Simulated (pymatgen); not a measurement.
# V₅Sb₄ with part of its V replaced by Nb

V₅Sb₄ in the tetragonal space group I4/m, a = 9.860 Å and c = 3.468 Å (computed by DFT). Kinematic patterns for X-rays of 0.4268 Å, with 5 %, 10 % and 30 % of the V atoms replaced at random by Nb. Each pattern is scaled to its strongest line.

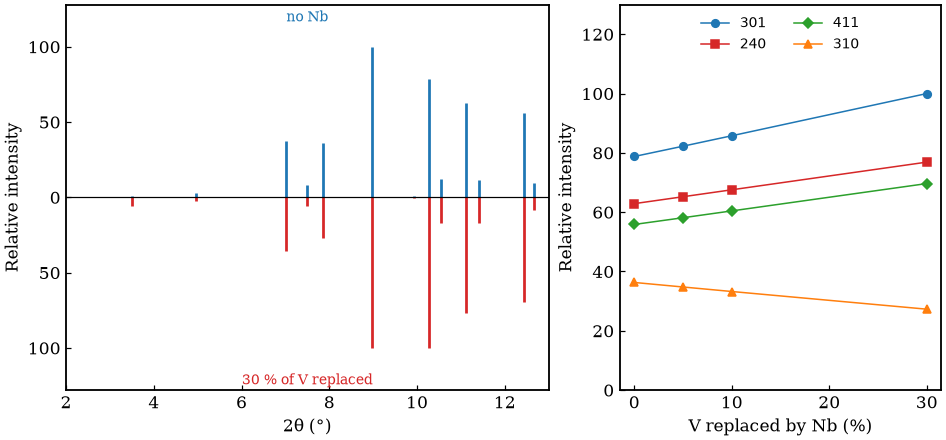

(301) at 10.27° changes most, from 79 % of the strongest line to 100 %. Nb has 41 electrons, V 23, so the site scatters X-rays more strongly, and lines in which it adds to or cancels the other atoms grow or fade. The cell was kept fixed, so the lines stay where they are; in a real solid solution the lattice constants would change too and shift them. The run says nothing on whether this crystal structure is the stable one.

Wall times of the underlying runs (pymatgen, X-ray powder pattern, V5Sb4): 2 runs, 1.5 s each, on 1 thread of Arm Neoverse V1, shared host.
